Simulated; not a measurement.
**Charge state 0 of Ni_Al in Al2O3 (R-3c)**

How does the lattice of Al2O3 (R-3c) respond to Ni_Al at charge 0, and which states lie at the filling edge? The model is a cell of 80 host atoms with 1 Al taken out and 1 Ni put in.

Calculated with an electronic-structure code; plane-wave PAW DFT, PBEsol; relaxation and single points of a defect supercell.

## 1. The structure

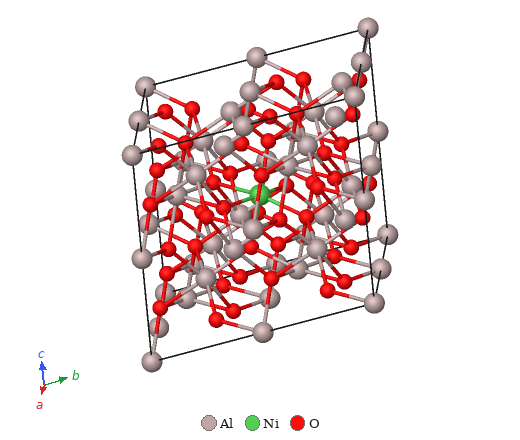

Start, viewed slightly off an axis; aluminium light grey, nickel green, oxygen red. Bonds to atoms that aren't drawn are left out. Some periodic images of atoms are drawn too.

The cell holds 80 atoms: 31 Al, 1 Ni and 48 O. Cell: a = 10.278 Å, b = 10.278 Å, c = 10.278 Å, α = 55.3°, β = 55.3°, γ = 55.3°. It derives from Al2O3 (space group R-3c). Nearest the centre at fractional (0.426, 0.426, 0.426): Ni2 at 0.00 Å, O49 at 1.86 Å, O20 at 1.86 Å, O26 at 1.86 Å, O47 at 1.97 Å, O25 at 1.97 Å, O18 at 1.97 Å, Al1 at 2.66 Å.

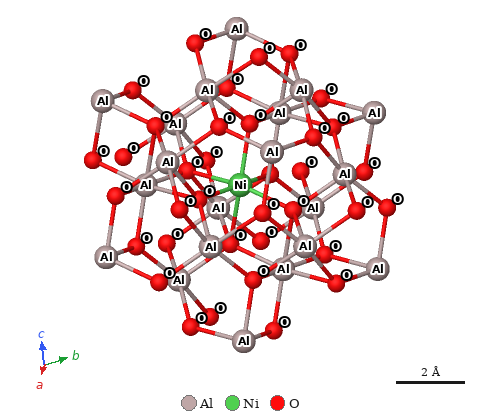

The atoms within 5 Å of the centre.

Screening for the image-charge correction: ε∞ = (3.29, 3.29, 3.26), ε0 = (9.66, 9.66, 11.75), from a response run on this crystal (DFPT, PBEsol) at that run's own cell.

The cell's shortest repeat is 9.5 Å.

The total moment is held at 3 μB.

## 2. Relaxing the atoms, PBEsol

Random displacements of about 0.05 Å break the site symmetry at the start, so that the relaxation can reach a distorted minimum if there is one. Forces are taken at one point at (¼, ¼, ¼). The moment is locked at 3 μB to get this spin state; other moments, where tried, are runs of their own.

File q0_M3.relax/input.yaml:

```yaml
crystal:
  lattice:
    - [4.77330533, 2.75586912, 8.67524507]
    - [-4.77330533, 2.75586912, 8.67524507]
    - [0.0, -5.51173823, 8.67524507]
  atoms:
    - { symbol: Al, position: [0.3239766, 0.3239766, 0.3239766] }
    - { symbol: Ni, position: [0.4260234, 0.4260234, 0.4260234], spin: 3.0 }
    - { symbol: Al, position: [0.0739766, 0.0739766, 0.0739766] }
    - { symbol: Al, position: [0.1760234, 0.1760234, 0.1760234] }
    - { symbol: O, position: [0.22208415, 0.02791585, 0.375] }
    - { symbol: O, position: [0.47208415, 0.125, 0.27791585] }
    - { symbol: O, position: [0.02791585, 0.375, 0.22208415] }
    - { symbol: O, position: [0.375, 0.22208415, 0.02791585] }
    - { symbol: O, position: [0.125, 0.27791585, 0.47208415] }
    - { symbol: O, position: [0.27791585, 0.47208415, 0.125] }
    - { symbol: Al, position: [0.3239766, 0.3239766, 0.8239766] }
    - { symbol: Al, position: [0.4260234, 0.4260234, 0.9260234] }
    - { symbol: Al, position: [0.0739766, 0.0739766, 0.5739766] }
    - { symbol: Al, position: [0.1760234, 0.1760234, 0.6760234] }
    - { symbol: O, position: [0.22208415, 0.02791585, 0.875] }
    - { symbol: O, position: [0.47208415, 0.125, 0.77791585] }
    - { symbol: O, position: [0.02791585, 0.375, 0.72208415] }
    - { symbol: O, position: [0.375, 0.22208415, 0.52791585] }
    - { symbol: O, position: [0.125, 0.27791585, 0.97208415] }
    - { symbol: O, position: [0.27791585, 0.47208415, 0.625] }
    - { symbol: Al, position: [0.3239766, 0.8239766, 0.3239766] }
    - { symbol: Al, position: [0.4260234, 0.9260234, 0.4260234] }
    - { symbol: Al, position: [0.0739766, 0.5739766, 0.0739766] }
    - { symbol: Al, position: [0.1760234, 0.6760234, 0.1760234] }
    - { symbol: O, position: [0.22208415, 0.52791585, 0.375] }
    - { symbol: O, position: [0.47208415, 0.625, 0.27791585] }
    - { symbol: O, position: [0.02791585, 0.875, 0.22208415] }
    - { symbol: O, position: [0.375, 0.72208415, 0.02791585] }
    - { symbol: O, position: [0.125, 0.77791585, 0.47208415] }
    - { symbol: O, position: [0.27791585, 0.97208415, 0.125] }
    - { symbol: Al, position: [0.3239766, 0.8239766, 0.8239766] }
    - { symbol: Al, position: [0.4260234, 0.9260234, 0.9260234] }
    - { symbol: Al, position: [0.0739766, 0.5739766, 0.5739766] }
    - { symbol: Al, position: [0.1760234, 0.6760234, 0.6760234] }
    - { symbol: O, position: [0.22208415, 0.52791585, 0.875] }
    - { symbol: O, position: [0.47208415, 0.625, 0.77791585] }
    - { symbol: O, position: [0.02791585, 0.875, 0.72208415] }
    - { symbol: O, position: [0.375, 0.72208415, 0.52791585] }
    - { symbol: O, position: [0.125, 0.77791585, 0.97208415] }
    - { symbol: O, position: [0.27791585, 0.97208415, 0.625] }
    - { symbol: Al, position: [0.8239766, 0.3239766, 0.3239766] }
    - { symbol: Al, position: [0.9260234, 0.4260234, 0.4260234] }
    - { symbol: Al, position: [0.5739766, 0.0739766, 0.0739766] }
    - { symbol: Al, position: [0.6760234, 0.1760234, 0.1760234] }
    - { symbol: O, position: [0.72208415, 0.02791585, 0.375] }
    - { symbol: O, position: [0.97208415, 0.125, 0.27791585] }
    - { symbol: O, position: [0.52791585, 0.375, 0.22208415] }
    - { symbol: O, position: [0.875, 0.22208415, 0.02791585] }
    - { symbol: O, position: [0.625, 0.27791585, 0.47208415] }
    - { symbol: O, position: [0.77791585, 0.47208415, 0.125] }
    - { symbol: Al, position: [0.8239766, 0.3239766, 0.8239766] }
    - { symbol: Al, position: [0.9260234, 0.4260234, 0.9260234] }
    - { symbol: Al, position: [0.5739766, 0.0739766, 0.5739766] }
    - { symbol: Al, position: [0.6760234, 0.1760234, 0.6760234] }
    - { symbol: O, position: [0.72208415, 0.02791585, 0.875] }
    - { symbol: O, position: [0.97208415, 0.125, 0.77791585] }
    - { symbol: O, position: [0.52791585, 0.375, 0.72208415] }
    - { symbol: O, position: [0.875, 0.22208415, 0.52791585] }
    - { symbol: O, position: [0.625, 0.27791585, 0.97208415] }
    - { symbol: O, position: [0.77791585, 0.47208415, 0.625] }
    - { symbol: Al, position: [0.8239766, 0.8239766, 0.3239766] }
    - { symbol: Al, position: [0.9260234, 0.9260234, 0.4260234] }
    - { symbol: Al, position: [0.5739766, 0.5739766, 0.0739766] }
    - { symbol: Al, position: [0.6760234, 0.6760234, 0.1760234] }
    - { symbol: O, position: [0.72208415, 0.52791585, 0.375] }
    - { symbol: O, position: [0.97208415, 0.625, 0.27791585] }
    - { symbol: O, position: [0.52791585, 0.875, 0.22208415] }
    - { symbol: O, position: [0.875, 0.72208415, 0.02791585] }
    - { symbol: O, position: [0.625, 0.77791585, 0.47208415] }
    - { symbol: O, position: [0.77791585, 0.97208415, 0.125] }
    - { symbol: Al, position: [0.8239766, 0.8239766, 0.8239766] }
    - { symbol: Al, position: [0.9260234, 0.9260234, 0.9260234] }
    - { symbol: Al, position: [0.5739766, 0.5739766, 0.5739766] }
    - { symbol: Al, position: [0.6760234, 0.6760234, 0.6760234] }
    - { symbol: O, position: [0.72208415, 0.52791585, 0.875] }
    - { symbol: O, position: [0.97208415, 0.625, 0.77791585] }
    - { symbol: O, position: [0.52791585, 0.875, 0.72208415] }
    - { symbol: O, position: [0.875, 0.72208415, 0.52791585] }
    - { symbol: O, position: [0.625, 0.77791585, 0.97208415] }
    - { symbol: O, position: [0.77791585, 0.97208415, 0.625] }
  host:
    repeats: [2, 2, 2]
    atoms:
      - { symbol: Al, position: [0.6479532, 0.6479532, 0.6479532] }
      - { symbol: Al, position: [0.8520468, 0.8520468, 0.8520468] }
      # ... 8 more atoms of the perfect host
basis:
  ecutwfc: 420
  xc_grid: 2
hamiltonian:
  xc: pbesol
  pseudopotentials: { kind: paw, paw: { folder: soft_1 }, xc_functional: pbe }
kpoints:
  mp_grid: { grid: [1, 1, 1], shift: [0.25, 0.25, 0.25] }
magnetization:
  spin_polarized: true
  initial_magnetization: 3
  spin_locking: { lock_magnetization: hard }
scf:
  occupations: { method: fixed }
  max_iter: 80
output:
  forces: true
  charged_corrections:
    epsilon: [3.29, 3.29, 3.26]
    static_epsilon: [9.66, 9.66, 11.75]
    defect_position: [0.426023, 0.426023, 0.426023]
relax:
  f_tol: 0.02
  max_steps: 80
  random_displacement: { amplitude: 0.05, seed: 1792 }
checkpoint:
  write: "../q0_M3.relax.run"
  compress: false
  write_wavefunctions: true
  write_every: 100000
```

Run with:

```sh
$ dft run input.yaml --threads 4 --pin off --max-ram 15073MiB --backend cpu --events-out ev --progress --plain --runs-dir out
```

Numbers of over 12 decimals in the logs are rounded to 6 here.

Output:

```text
[... repeated set-up lines and file paths are left out, and long positions are rounded to six places ...]
Engine: dft, aarch64-unknown-linux-gnu
Pseudopotentials: kind: paw
Pseudopotential: Al, paw, valence charge 3, recommended cutoff 420 eV (normal), soft_1/Al.paw
Pseudopotential: Ni, paw, valence charge 18, recommended cutoff 420 eV (normal), soft_1/Ni.paw
Pseudopotential: O, paw, valence charge 6, recommended cutoff 420 eV (normal), soft_1/O.paw
Functional definition: PBEsol
  exchange = pbesol_x
  correlation = pbesol_c
Crystal: 80 atoms, lattice volume = 684.717 Å³
Basis set: ecut = 420 eV, 13355 PW (Γ), exchange–correlation on 144×144×144 points (8 copies of the dense FFT grid, shifted against one another)
Bands: 281, of which v1, the nominal top of the filled ones, is band 200 counted from 1 (199 counted from 0)
Symmetry: 1 space group operations
k-points: 1
Non-local potential: Al, projectors of the file, l = 0: 2, l = 1: 2, l = 2: 1
Non-local potential: Ni, projectors of the file, l = 0: 3, l = 1: 2, l = 2: 3, l = 3: 1
Non-local potential: O, projectors of the file, l = 0: 2, l = 1: 2, l = 2: 1
PAW form: soft (Blöchl's): semilocal exchange-correlation on the pseudo side does not see the compensation charge
PAW frozen core: Al, regenerated for the run's functional, and the local potential with it (the file was generated under x = pbe(κ = 0.804, μ = 0.219515), c = pbe(β = 0.066725))
PAW frozen core: Ni, regenerated for the run's functional, and the local potential with it (the file was generated under x = pbe(κ = 0.804, μ = 0.219515), c = pbe(β = 0.066725))
PAW frozen core: O, regenerated for the run's functional, and the local potential with it (the file was generated under x = pbe(κ = 0.804, μ = 0.219515), c = pbe(β = 0.066725))
PAW one-centre angular grid: Al, 110 points (default); XC on 64 Gauss nodes
PAW one-centre angular grid: Ni, 590 points (default); XC on 64 Gauss nodes
PAW one-centre angular grid: O, 110 points (default); XC on 64 Gauss nodes
Initial density: superposition of atomic densities (chi_scale 0.1, normalization cell, long waves kept (reshape's long-wave potential 0.52 eV rms))
Starting moments: Σ|m| = 3 μB on 1 of 80 sites
Initial wavefunctions: pseudopotential atomic-orbital guess
Functional: x = pbesol(κ = 0.804, μ = 0.123457), c = pbesol(β = 0.046)
SCF iter   1: F=—  HF=-49147.606278 eV  |F-HF|=—  |Δ(HF+E_count)|=         —  Δρ=1.32e-1 (↑5.96e-2 ↓1.32e-1)  dr2=2.20e2  dr2_m=1.88e1  M=3.000 μB ∫|m|=3.140 μB  β_m=0.30  ethr=3.10e-3  ⟨swp⟩=5.5  Hψ=1693  notcnv=0  defer=156
preconditioner: auto → Resta (q_TF=auto, 2.493 Å⁻¹)  ε∞=3.4  [insulator: Δε(μ)=0.062 eV  Ē_g=18.112 eV  n_scr=174 (ndim 8)  ℏωp=28.1 eV  f_vac=0.000  ε∞_Penn≈3.4]
spin=Collinear: Resta preconditioning applied to the charge; magnetization (m = ρ↑ − ρ↓) channel mixes plain (no charge-response kernel on spin).
SCF iter   2: F=—  HF=-49110.979505 eV  |F-HF|=—  |Δ(HF+E_count)|=    3.66e1  Δρ=4.78e-2 (↑3.41e-2 ↓4.78e-2)  dr2=3.34e1  dr2_m=9.61e-1  M=3.000 μB ∫|m|=3.136 μB  β_m=0.30  ethr=3.10e-3  ⟨swp⟩=4.0  Hψ=1399  notcnv=0  defer=158
SCF iter   3: F=—  HF=-49104.714876 eV  |F-HF|=—  |Δ(HF+E_count)|=    6.26e0  Δρ=3.09e-2 (↑1.94e-2 ↓3.09e-2)  dr2=1.41e1  dr2_m=9.61e-1  M=3.000 μB ∫|m|=3.084 μB  β_m=0.36  ethr=3.10e-3  ⟨swp⟩=3.5  Hψ=990  notcnv=0  defer=158
SCF iter   4: F=—  HF=-49102.951934 eV  |F-HF|=—  |Δ(HF+E_count)|=    1.76e0  Δρ=2.93e-2 (↑1.29e-2 ↓2.93e-2)  dr2=6.15e0  dr2_m=8.17e-1  M=3.000 μB ∫|m|=3.111 μB  β_m=0.36  ethr=3.10e-3  ⟨swp⟩=3.5  Hψ=986  notcnv=0  defer=158
SCF iter   5: F=—  HF=-49102.414803 eV  |F-HF|=—  |Δ(HF+E_count)|=   5.37e-1  Δρ=1.53e-2 (↑7.01e-3 ↓1.53e-2)  dr2=1.63e0  dr2_m=2.59e-1  M=3.000 μB ∫|m|=3.100 μB  β_m=0.54  ethr=1.54e-3  ⟨swp⟩=2.5  Hψ=982  notcnv=0  defer=158
SCF iter   6: F=—  HF=-49102.387112 eV  |F-HF|=—  |Δ(HF+E_count)|=   2.77e-2  Δρ=6.29e-3 (↑1.90e-3 ↓6.29e-3)  dr2=2.96e-1  dr2_m=4.22e-2  M=3.000 μB ∫|m|=3.096 μB  β_m=0.55  ethr=4.08e-4  ⟨swp⟩=2.0  Hψ=898  notcnv=0  defer=158
SCF iter   7: F=—  HF=-49102.363277 eV  |F-HF|=—  |Δ(HF+E_count)|=   2.38e-2  Δρ=1.05e-3 (↑4.83e-4 ↓1.05e-3)  dr2=7.75e-3  dr2_m=1.52e-3  M=3.000 μB ∫|m|=3.090 μB  β_m=0.61  ethr=7.42e-5  ⟨swp⟩=2.5  Hψ=700  notcnv=0  defer=159
SCF iter   8: F=—  HF=-49102.365865 eV  |F-HF|=—  |Δ(HF+E_count)|=   2.59e-3  Δρ=1.30e-3 (↑2.96e-4 ↓1.30e-3)  dr2=9.65e-3  dr2_m=2.49e-3  M=3.000 μB ∫|m|=3.092 μB  β_m=0.61  ethr=1.94e-6  ⟨swp⟩=2.0  Hψ=897  notcnv=0  defer=159
SCF iter   9: F=—  HF=-49102.366250 eV  |F-HF|=—  |Δ(HF+E_count)|=   3.86e-4  Δρ=8.82e-4 (↑1.63e-4 ↓8.82e-4)  dr2=5.23e-3  dr2_m=9.90e-4  M=3.000 μB ∫|m|=3.093 μB  β_m=0.70  ethr=1.94e-6  ⟨swp⟩=2.5  Hψ=611  notcnv=0  defer=159
SCF iter  10: F=—  HF=-49102.366082 eV  |F-HF|=—  |Δ(HF+E_count)|=   1.68e-4  Δρ=1.60e-4 (↑6.71e-5 ↓1.60e-4)  dr2=1.45e-4  dr2_m=3.63e-5  M=3.000 μB ∫|m|=3.094 μB  β_m=0.71  ethr=1.31e-6  ⟨swp⟩=2.0  Hψ=808  notcnv=0  defer=158
SCF iter  11: F=—  HF=-49102.366084 eV  |F-HF|=—  |Δ(HF+E_count)|=   2.29e-6  Δρ=1.03e-4 (↑2.36e-5 ↓1.03e-4)  dr2=4.74e-5  dr2_m=1.68e-5  M=3.000 μB ∫|m|=3.094 μB  β_m=0.85  ethr=3.64e-8  ⟨swp⟩=2.0  Hψ=806  notcnv=0  defer=159
SCF iter  12: F=—  HF=-49102.366090 eV  |F-HF|=—  |Δ(HF+E_count)|=   5.17e-6  Δρ=5.76e-5 (↑2.65e-5 ↓5.76e-5)  dr2=2.59e-5  dr2_m=3.45e-6  M=3.000 μB ∫|m|=3.094 μB  β_m=0.80  ethr=1.19e-8  ⟨swp⟩=2.0  Hψ=805  notcnv=0  defer=158
SCF iter  13: F=-49102.366085 eV  HF=-49102.366086 eV  |F-HF|=1.74e-6  |Δ(HF+E_count)|=   3.20e-6  Δρ=2.34e-5 (↑6.55e-6 ↓2.34e-5)  dr2=2.53e-6  dr2_m=7.57e-7  M=3.000 μB ∫|m|=3.094 μB  ethr=2.51e-9  ⟨swp⟩=2.0  Hψ=1737  notcnv=0
SCF 1 converged in 13 iterations: F = -49102.366085 eV  dr2 = 2.53e-6
  greatest PAW one-centre occupation: 1.001 electrons in one spin orbital (limit 2), on the Ni atom at site 1 (counted from 0), in its partial waves of l = 1
relax step   1: F+E_penalty+E_count = -49102.36608466 eV  Δ(F+E_penalty+E_count) = +0.000e0 eV  max|allowed force component| = 2.080e0 eV/Å  Δτ_max = 0.0000 Å  (13 SCF iters, dr2 threshold 1.00e-5 eV, accepted)
[... the SCF cycles and remarks between the steps are left out from here to the last step ...]
relax step   2: F+E_penalty+E_count = -49103.54216296 eV  Δ(F+E_penalty+E_count) = -1.176e0 eV  max|allowed force component| = 1.043e0 eV/Å  Δτ_max = 0.0545 Å  (6 SCF iters, dr2 threshold 1.00e-4 eV, accepted)
relax step   3: F+E_penalty+E_count = -49104.23258989 eV  Δ(F+E_penalty+E_count) = -6.904e-1 eV  max|allowed force component| = 8.030e-2 eV/Å  Δτ_max = 0.0574 Å  (8 SCF iters, dr2 threshold 6.80e-5 eV, accepted)
relax step   4: F+E_penalty+E_count = -49104.23804278 eV  Δ(F+E_penalty+E_count) = -5.453e-3 eV  max|allowed force component| = 4.595e-2 eV/Å  Δτ_max = 0.0109 Å  (8 SCF iters, dr2 threshold 4.03e-7 eV, accepted)
SCF iter   1: F=—  HF=-49104.238034 eV  |F-HF|=—  |Δ(HF+E_count)|=         —  Δρ=4.06e-4 (↑8.09e-5 ↓4.06e-4)  dr2=5.77e-4  dr2_m=2.52e-4  M=3.000 μB ∫|m|=3.101 μB  β_m=0.30  ethr=7.06e-7  ⟨swp⟩=4.0  Hψ=1099  notcnv=0  defer=159
SCF iter   2: F=—  HF=-49104.237933 eV  |F-HF|=—  |Δ(HF+E_count)|=   1.02e-4  Δρ=2.46e-4 (↑6.11e-5 ↓2.46e-4)  dr2=2.24e-4  dr2_m=9.93e-5  M=3.000 μB ∫|m|=3.101 μB  β_m=0.51  ethr=1.45e-7  ⟨swp⟩=2.0  Hψ=975  notcnv=0  defer=156
SCF iter   3: F=—  HF=-49104.237926 eV  |F-HF|=—  |Δ(HF+E_count)|=   6.21e-6  Δρ=1.57e-4 (↑3.20e-5 ↓1.57e-4)  dr2=1.50e-4  dr2_m=3.27e-5  M=3.000 μB ∫|m|=3.101 μB  β_m=0.41  ethr=5.61e-8  ⟨swp⟩=2.0  Hψ=808  notcnv=0  defer=156
SCF iter   4: F=—  HF=-49104.237899 eV  |F-HF|=—  |Δ(HF+E_count)|=   2.77e-5  Δρ=6.02e-5 (↑2.26e-5 ↓6.02e-5)  dr2=2.26e-5  dr2_m=4.87e-6  M=3.000 μB ∫|m|=3.101 μB  β_m=0.37  ethr=3.75e-8  ⟨swp⟩=2.0  Hψ=808  notcnv=0  defer=156
SCF iter   5: F=—  HF=-49104.238405 eV  |F-HF|=—  |Δ(HF+E_count)|=   5.06e-4  Δρ=2.68e-5 (↑1.45e-5 ↓2.68e-5)  dr2=3.34e-6  dr2_m=9.22e-7  M=3.000 μB ∫|m|=3.101 μB  β_m=0.69  ethr=5.68e-9  ⟨swp⟩=2.0  Hψ=806  notcnv=0  defer=155
SCF iter   6: F=—  HF=-49104.238407 eV  |F-HF|=—  |Δ(HF+E_count)|=   1.34e-6  Δρ=1.54e-5 (↑4.61e-6 ↓1.54e-5)  dr2=1.54e-6  dr2_m=2.90e-7  M=3.000 μB ∫|m|=3.101 μB  β_m=0.70  ethr=8.38e-10  ⟨swp⟩=2.0  Hψ=806  notcnv=0  defer=155
SCF iter   7: F=—  HF=-49104.238406 eV  |F-HF|=—  |Δ(HF+E_count)|=   1.57e-7  Δρ=5.81e-6 (↑1.49e-6 ↓5.81e-6)  dr2=1.19e-7  dr2_m=4.98e-8  M=3.000 μB ∫|m|=3.101 μB  β_m=0.75  ethr=3.86e-10  ⟨swp⟩=2.0  Hψ=721  notcnv=0  defer=155
SCF iter   8: F=-49104.238406 eV  HF=-49104.238406 eV  |F-HF|=8.79e-9  |Δ(HF+E_count)|=   7.93e-9  Δρ=2.07e-6 (↑6.72e-7 ↓2.07e-6)  dr2=1.66e-8  dr2_m=6.12e-9  M=3.000 μB ∫|m|=3.101 μB  ethr=2.51e-11  ⟨swp⟩=3.5  Hψ=1370  notcnv=0
SCF 5 converged in 8 iterations: F = -49104.238406 eV  dr2 = 1.66e-8
relax step   5: F+E_penalty+E_count = -49104.23840646 eV  Δ(F+E_penalty+E_count) = -3.637e-4 eV  max|allowed force component| = 5.468e-3 eV/Å  Δτ_max = 0.0030 Å  (8 SCF iters, accepted)
NSCF: frozen V_eff on 1 k-points
the band table was solved once a step of the walk had ended and its energy, with any forces and stress, was formed, with the checks that follow a solve (2875 applications of the Hamiltonian). They found nothing against the state; [...]
SCF converged after 8 iterations
Stability checked in part: among states of this total moment the steps that led to this state did not find it unstable. No probe was made; neither looks for a lower state of another moment (fixed_total_moment; see scf.lower_state_search)
Magnetization: 3.0000 μB (201.0000 up, 198.0000 down)
Absolute magnetization: 3.0990 μB (∫|ρ↑−ρ↓|, with the PAW one-centre terms)
Spin contamination: 0.0036 ħ² per cell (⟨S²⟩ above its minimum at these occupations)
Per-site moments (μB) at R_I (Å): [(-0.000491526, 0.772862), (1.852526, 0.785186), (3.71767426755198e-5, 0.767373), [... 77 left out ...]
Free energy (F): -49104.238406 eV
Harris-Foulkes:  -49104.238406 eV  (|F-HF|=8.79e-9)
Internal energy: -49104.238406 eV  (E = F + TS)
E sigma→0 (E₀):  -49104.238406 eV
Fermi energy:    8.392552 (↑ 8.546374, ↓ 8.021749) eV
--- Per-component energies (eV) ---
  E_band       = 14.243355
  E_kinetic    = 9392.524982
  E_local      = -20868.020511  (includes V_loc(G=0)·N_el)
  E_nonlocal   = 2705.138325
  E_hartree    = 8556.555967
  E_xc         = -4750.098357
  E_vxc        = -5524.233918  (∫ρ·V_xc dr)
  E_paw        = -23336.973075  (= ΣΔE_a)
  E_vpaw       = -2804.311356  (= ΣTr[D̂ρ^β])
  E_aug_tail   = 0.038856  (compensation charges beyond the density's cutoff)
  E_ewald      = -20805.889013
  E_core_change = 2.484420  (= ΣΔE_core)
  E_smearing   = -0.000000  (= −TS)
  E_closure    = 0.000000  (closes the sum)
  Σ components = -49104.238406   (vs F -49104.238406, Δ=0.00e0)
--- Forces (eV/Å), atoms counted from 1 ---
  atom   1  Al    -0.00058364    -0.00037626    -0.00354939
  atom   2  Ni     0.00102955    -0.00008616     0.00404654
  [... 15 atoms left out ...]
  atom  18  O      0.00141017    -0.00371938    -0.00072207
  [... 1 atom left out ...]
  atom  20  O     -0.00347350    -0.00036389     0.00124524
  [... 4 atoms left out ...]
  atom  25  O      0.00013377     0.00072572    -0.00188686
  atom  26  O      0.00043807     0.00210106    -0.00176339
  [... 20 atoms left out ...]
  atom  47  O     -0.00116225     0.00055917     0.00073446
  [... 1 atom left out ...]
  atom  49  O      0.00028081     0.00299572    -0.00230035
  [... 3 atoms left out ...]
  atom  53  Al     0.00154452    -0.00277830     0.00071645
  [... 9 atoms left out ...]
  atom  63  Al    -0.00400941     0.00050950     0.00388480
  [... 17 atoms left out ...]
  max |Σ_I F_I| component: 8.74e-5 eV/Å
--- Band table (eV) ---
  k-point 0 ↑: bands = ["-96.5020", "-57.5751", "-56.6944", "-56.6786", [... 273 left out ...] "20.7613", "20.7754", "20.7839", "20.8367"]
  k-point 0 ↓: bands = ["-94.0736", "-54.8941", "-54.4901", "-54.4828", [... 273 left out ...] "20.7734", "20.7910", "20.8107", "20.8502"]
--- Relaxed structure (5 steps of the walk, 5 accepted, 0 SCFs on fresh bases) ---
  F+E_penalty+E_count = -49104.23840646 eV   max|allowed force component| = 5.468e-3 eV/Å
  atoms:
    - { symbol: Al, position: [0.325055, 0.325748, 0.324378] }
    - { symbol: Ni, position: [0.428201, 0.429011, 0.427635] }
    [... 15 atoms left out ...]
    - { symbol: O, position: [0.375531, 0.216826, 0.528125] }
    [... 1 atom left out ...]
    - { symbol: O, position: [0.272245, 0.472797, 0.632462] }
    [... 4 atoms left out ...]
    - { symbol: O, position: [0.216052, 0.529550, 0.374861] }
    - { symbol: O, position: [0.472164, 0.633761, 0.271614] }
    [... 20 atoms left out ...]
    - { symbol: O, position: [0.528846, 0.376180, 0.215437] }
    [... 1 atom left out ...]
    - { symbol: O, position: [0.633094, 0.272860, 0.471619] }
    [... 3 atoms left out ...]
    - { symbol: Al, position: [0.573671, 0.075221, 0.573685] }
    [... 9 atoms left out ...]
    - { symbol: Al, position: [0.574400, 0.574298, 0.073819] }
    [... 17 atoms left out ...]
```

Elapsed: 2.1 min, on 4 threads of Arm Neoverse V1, shared host; peak memory 2.4 GiB.

(Continued in part 2 of 2.)

[Logs are printed without paths, hosts, clocks, repeated set-up lines and the standing remarks that a program may print on its own settings, such as how far it seeks lower states.]

[Hosts, paths, dates, database ids (printed as entryN), source tags and the programs' standing remarks are cut or masked in the printed files.]

[A defect's name tells the site on which it was built; relaxed atoms can leave that site.]

[For some hosts the program warned that the k-mesh of the response run may be too coarse for force constants and the static dielectric constant; such warnings are not shown here.]
